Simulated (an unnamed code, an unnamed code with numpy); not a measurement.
# Carriers in C (Diamond), part 2 of 2

Wanted: the gap, valleys, effective masses and constant-relaxation-time transport of C (Diamond).

unnamed code; DFT PBE, scalar-relativistic, plane waves, norm-conserving pseudopotentials.

So far. Step 4 (Band mesh and path): On this path the gap is indirect, 4.14 eV, with the valence top at Γ and the conduction bottom between Γ and X. The least direct gap is 5.61 eV. Step 7 (Effective masses): The refined gap is 4.140 eV, 25 meV under the value on the ground-state mesh, which misses an extremum. The valence top is threefold here, which spin–orbit coupling would split.

### Step 8. Boltzmann transport at constant relaxation time

Boltzmann transport with one relaxation time: doping only moves the chemical potential, and τ drops out of the Seebeck and Hall coefficients.

This step: DFT PBE, scalar-relativistic, plane waves, norm-conserving pseudopotentials (unnamed code with numpy post-processing).

Numbers from this step:

```
hole density-of-states mass at 300 K     : 1.04 m_e, all valleys
electron density-of-states mass at 300 K : 1.63 m_e, all valleys; rough where light
gap used                                 : 4.14 eV
```

Rigid bands, constant relaxation time; rows that the mesh does not resolve are left out; x, y and z agree. Transport, by row, the first 40 of 47 rows:

| T (K) | doping (cm^-3, + holes) | mu - E_VBM (eV) | S x (uV/K) | sigma/tau x (1/(Ω m s)) | kappa_e/tau x (W/(m K s)) | S² sigma/tau x (W/(m K² s)) | R_H, B along z (cm³/C) | Lorenz number (1e-8 V²/K²) | conductivity mass (m_e) | minority/majority carriers | mean S with tau ~ 1/DOS (uV/K) |
| --- | --- | --- | --- | --- | --- | --- | --- | --- | --- | --- | --- |
| 300 | -1.00e21 | 4.345 | -52.9 | 6.49e19 | 4.53e14 | 1.81e11 | -0.00534 | 2.33 | 0.434 | 2.70e-75 | -34.9 |
| 300 | -3.00e20 | 4.23 | -106 | 2.00e19 | 1.29e14 | 2.25e11 | -0.0179 | 2.15 | 0.423 | 7.70e-73 | -72.1 |
| 300 | -3.00e19 | 4.13 | -269.9 | 2.07e18 | 1.19e13 | 1.51e11 | -0.179 | 1.91 | 0.408 | 3.60e-70 | -223.6 |
| 300 | -1.00e19 | 4.099 | -361.5 | 6.94e17 | 3.92e12 | 9.07e10 | -0.538 | 1.88 | 0.406 | 3.70e-69 | -313.9 |
| 300 | -3.00e18 | 4.066 | -464.2 | 2.09e17 | 1.17e12 | 4.49e10 | -1.79 | 1.87 | 0.405 | 4.30e-68 | -416.1 |
| 300 | -1.00e18 | 4.038 | -558.6 | 6.96e16 | 3.90e11 | 2.17e10 | -5.38 | 1.87 | 0.405 | 3.90e-67 | -510.3 |
| 300 | -1.00e17 | 3.978 | -756.8 | 6.96e15 | 3.90e10 | 3.98e9 | -53.8 | 1.87 | 0.405 | 3.90e-65 | -708.5 |
| 300 | 1.00e17 | 0.1442 | 713.2 | 6.39e15 | 4.33e10 | 3.25e9 | 67.8 | 2.26 | 0.441 | 3.90e-65 | 630 |
| 300 | 1.00e18 | 0.0844 | 515.3 | 6.39e16 | 4.33e11 | 1.70e10 | 6.78 | 2.26 | 0.441 | 3.90e-67 | 431.9 |
| 300 | 3.00e18 | 0.0554 | 421.6 | 1.92e17 | 1.30e12 | 3.41e10 | 2.26 | 2.27 | 0.441 | 4.20e-68 | 337.9 |
| 300 | 1.00e19 | 0.0221 | 321.5 | 6.38e17 | 4.36e12 | 6.59e10 | 0.677 | 2.28 | 0.442 | 3.50e-69 | 236.8 |
| 300 | 3.00e19 | -0.0121 | 237.1 | 1.90e18 | 1.30e13 | 1.07e11 | 0.225 | 2.29 | 0.446 | 3.10e-70 | 151.4 |
| 300 | 1.00e20 | -0.0587 | 161.1 | 6.11e18 | 4.04e13 | 1.59e11 | 0.0672 | 2.21 | 0.461 | 1.50e-71 | 90.4 |
| 300 | 3.00e20 | -0.1194 | 98.2 | 1.78e19 | 1.11e14 | 1.72e11 | 0.0212 | 2.08 | 0.474 | 4.90e-73 | 76.7 |
| 300 | 1.00e21 | -0.2586 | 40.9 | 5.83e19 | 4.10e14 | 9.73e10 | 0.00548 | 2.35 | 0.484 | 6.70e-76 | 27.5 |
| 600 | -1.00e21 | 4.335 | -99.3 | 6.45e19 | 8.32e14 | 6.36e11 | -0.00532 | 2.15 | 0.437 | 3.60e-38 | -68.5 |
| 600 | -3.00e20 | 4.206 | -176.6 | 1.98e19 | 2.36e14 | 6.16e11 | -0.0179 | 1.99 | 0.428 | 1.50e-36 | -134.3 |
| 600 | -1.00e20 | 4.128 | -261.4 | 6.66e18 | 7.67e13 | 4.55e11 | -0.0537 | 1.92 | 0.423 | 2.00e-35 | -213.8 |
| 600 | -3.00e19 | 4.058 | -361.3 | 2.01e18 | 2.28e13 | 2.62e11 | -0.179 | 1.89 | 0.421 | 2.60e-34 | -311.6 |
| 600 | -1.00e19 | 3.999 | -454.8 | 6.70e17 | 7.56e12 | 1.39e11 | -0.537 | 1.88 | 0.421 | 2.40e-33 | -404.6 |
| 600 | -3.00e18 | 3.936 | -558.2 | 2.01e17 | 2.26e12 | 6.27e10 | -1.79 | 1.88 | 0.42 | 2.70e-32 | -507.7 |
| 600 | -1.00e18 | 3.879 | -652.8 | 6.70e16 | 7.55e11 | 2.86e10 | -5.37 | 1.88 | 0.42 | 2.50e-31 | -602.2 |
| 600 | -1.00e17 | 3.76 | -851.1 | 6.70e15 | 7.55e10 | 4.86e9 | -53.7 | 1.88 | 0.42 | 2.50e-29 | -800.5 |
| 600 | 1.00e17 | 0.354 | 826.4 | 6.07e15 | 6.92e10 | 4.14e9 | 64.2 | 1.9 | 0.464 | 2.50e-29 | 753.2 |
| 600 | 1.00e18 | 0.2348 | 628.1 | 6.07e16 | 6.91e11 | 2.39e10 | 6.41 | 1.9 | 0.464 | 2.50e-31 | 555 |
| 600 | 3.00e18 | 0.1777 | 533.6 | 1.82e17 | 2.07e12 | 5.18e10 | 2.14 | 1.9 | 0.465 | 2.70e-32 | 460.9 |
| 600 | 1.00e19 | 0.1144 | 430.7 | 6.06e17 | 6.89e12 | 1.12e11 | 0.64 | 1.9 | 0.465 | 2.40e-33 | 359.2 |
| 600 | 3.00e19 | 0.0546 | 338.2 | 1.81e18 | 2.06e13 | 2.07e11 | 0.213 | 1.89 | 0.466 | 2.50e-34 | 270.1 |
| 600 | 1.00e20 | -0.0176 | 240.8 | 5.99e18 | 6.75e13 | 3.47e11 | 0.0629 | 1.88 | 0.47 | 1.90e-35 | 184.2 |
| 600 | 3.00e20 | -0.1005 | 157.4 | 1.77e19 | 2.03e14 | 4.40e11 | 0.0202 | 1.9 | 0.476 | 1.30e-36 | 122.6 |
| 600 | 1.00e21 | -0.2516 | 78.4 | 5.76e19 | 7.44e14 | 3.54e11 | 0.00551 | 2.15 | 0.489 | 2.00e-38 | 55.2 |
| 900 | -1.00e21 | 4.317 | -136.5 | 6.38e19 | 1.17e15 | 1.19e12 | -0.00529 | 2.03 | 0.442 | 1.30e-25 | -97.9 |
| 900 | -3.00e20 | 4.167 | -224.2 | 1.95e19 | 3.36e14 | 9.79e11 | -0.0178 | 1.92 | 0.434 | 3.00e-24 | -178.4 |
| 900 | -1.00e20 | 4.065 | -313.5 | 6.54e18 | 1.10e14 | 6.42e11 | -0.0534 | 1.88 | 0.431 | 3.30e-23 | -264.5 |
| 900 | -3.00e19 | 3.965 | -415.2 | 1.97e18 | 3.29e13 | 3.39e11 | -0.178 | 1.86 | 0.43 | 4.00e-22 | -365 |
| 900 | -1.00e19 | 3.878 | -509.3 | 6.56e17 | 1.10e13 | 1.70e11 | -0.534 | 1.86 | 0.43 | 3.70e-21 | -458.7 |
| 900 | -3.00e18 | 3.784 | -612.8 | 1.97e17 | 3.29e12 | 7.39e10 | -1.78 | 1.85 | 0.429 | 4.10e-20 | -562.1 |
| 900 | -1.00e18 | 3.699 | -707.4 | 6.56e16 | 1.10e12 | 3.28e10 | -5.34 | 1.85 | 0.429 | 3.70e-19 | -656.7 |
| 900 | -1.00e17 | 3.52 | -905.8 | 6.56e15 | 1.09e11 | 5.38e9 | -53.4 | 1.85 | 0.429 | 3.70e-17 | -855 |
| 900 | 1.00e17 | 0.5863 | 879.4 | 5.92e15 | 9.42e10 | 4.58e9 | 60.9 | 1.77 | 0.476 | 3.70e-17 | 822.3 |

Mean of the diagonal. Table of Seebeck coefficient by p-type doping:

| p-type doping (cm^-3) | 300 K (μV/K) | 600 K (μV/K) | 900 K (μV/K) |
| --- | --- | --- | --- |
| 1.0e17 | 713 | 826 | 879 |
| 1.0e18 | 515 | 628 | 681 |
| 3.0e18 | 422 | 534 | 586 |
| 1.0e19 | 322 | 431 | 483 |
| 3.0e19 | 237 | 338 | 389 |
| 1.0e20 | 161 | 241 | 288 |
| 3.0e20 | 98.2 | 157 | 199 |
| 1.0e21 | 40.9 | 78.4 | 111 |

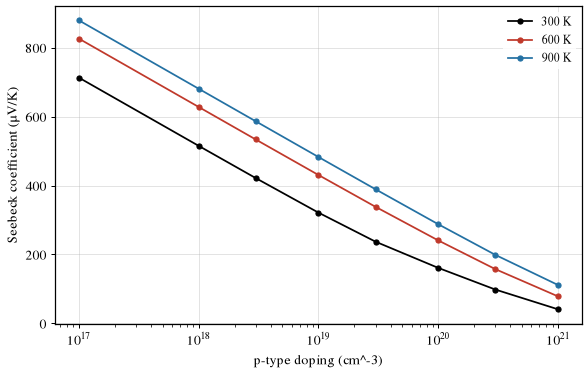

Seebeck coefficient against p-type doping.

Table of density of states by energy, zero at the valence-band maximum; read off at these points:

| energy (eV) | density of states (states/eV/cell) |
| --- | --- |
| -1.50 | 0.201 |
| -1.00 | 0.158 |
| -0.86 | 0.164 |
| -0.50 | 0.1 |
| 0.00 | 0.0045 |
| 0.50 | 0 |
| 1.00 | 0 |
| 1.50 | 0 |
| 2.00 | 0 |
| 2.50 | 0 |
| 3.00 | 0 |
| 3.50 | 0 |
| 4.00 | 0 |
| 4.50 | 0.118 |
| 5.00 | 0.246 |
| 5.50 | 0.393 |

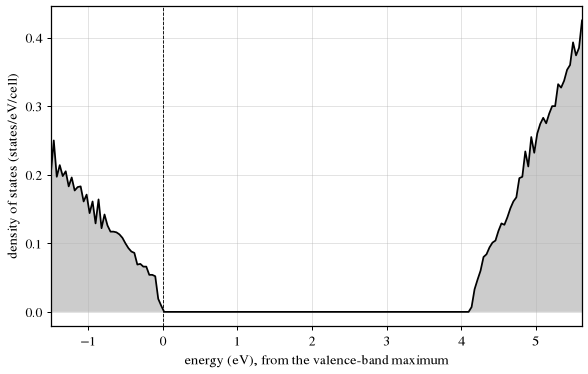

Density of states, plotted against energy.

Settings: bands on 24×24×24 points, 2526 star functions (5 a point), sums on 120×120×120; no shift of the gap.

The thermal density-of-states mass of electrons, 1.6 mₑ, agrees with 1.7 mₑ from the curvature and the valley count.

### Step 9. Outcome

```json
{
  "gap": "4.140 eV, indirect",
  "valence-band maximum": "Γ",
  "conduction-band minimum": "Γ–X at 0.73",
  "electron masses (mₑ)": "0.289, 0.289, 1.63",
  "electron valleys": "6",
  "hole masses along [100], from the top branch down (mₑ)": "0.514, 0.296, 0.296",
  "hole masses along [111], from the top branch down (mₑ)": "0.693, 0.693, 0.172",
  "Seebeck coefficient at 300 K, n-type 1e19 cm⁻³ (x, y, z)": "-362, -362, -362 µV/K",
  "Seebeck coefficient at 300 K, p-type 1e19 cm⁻³ (x, y, z)": "322, 322, 322 µV/K"
}
```

**Reading.** C (Diamond) has an indirect gap of 4.14 eV at this level, from Γ to Γ–X at 0.73, with conductivity masses of 0.40 mₑ (from the curvature) for electrons and 0.44 mₑ (thermal average) for holes. The conduction valley is strongly anisotropic: its heaviest mass is 5.6 times its lightest. The valence top is 3-fold degenerate, so holes have several branches whose masses depend on direction. Between 1e17 and 1e18 cm⁻³ the Seebeck coefficient of holes falls by 198 µV/K, the (k/e) ln 10 = 198 µV/K a decade of a non-degenerate gas. At 300 K and 1e18 cm⁻³ the holes give a Lorenz number of 2.26e-8 V²/K², against 1.86e-8 for one parabolic band: non-parabolic or further bands raise it, and so does an edge that the interpolation resolves poorly, so the value is rough. Semilocal functionals usually give gaps that are too small, and light masses that are too light along with them. The cell is held at the given size, where this functional leaves a pressure of 1.7 GPa; gaps, masses and elastic constants belong to that cell. Without spin–orbit coupling the valence top is threefold; the coupling would split off one band and change the heavy-hole masses.

Measured cost of this study's runs, whether or not they are used above (unnamed code, PBE, C, 2 atoms, cutoff 1115.7 eV), all on 4 threads of Arm Neoverse V1, shared host:

| run | k-mesh | dense mesh | runs | wall time |
| --- | --- | --- | --- | --- |
| SCF | 8×8×8 | – | 1 | 0.32 s |
| SCF | 12×12×12 | – | 1 | 0.7 s |
| SCF, dense-mesh levels and bands, from a saved state | 12×12×12 | 24×24×24 | 1 | 2.3 s |
| SCF and states at listed k-points, from a saved state | 12×12×12 | – | 3 | 0.66 to 0.99 s each |

[Launcher and loader lines and one remark on files are left out of these logs.]

[Logs are printed without paths, hosts, clocks, repeated set-up lines and the standing remarks that a program may print on its own settings, such as how far it seeks lower states.]

[Hosts, paths, dates, database ids (printed as entryN), source tags and the programs' standing remarks are cut or masked in the printed files.]
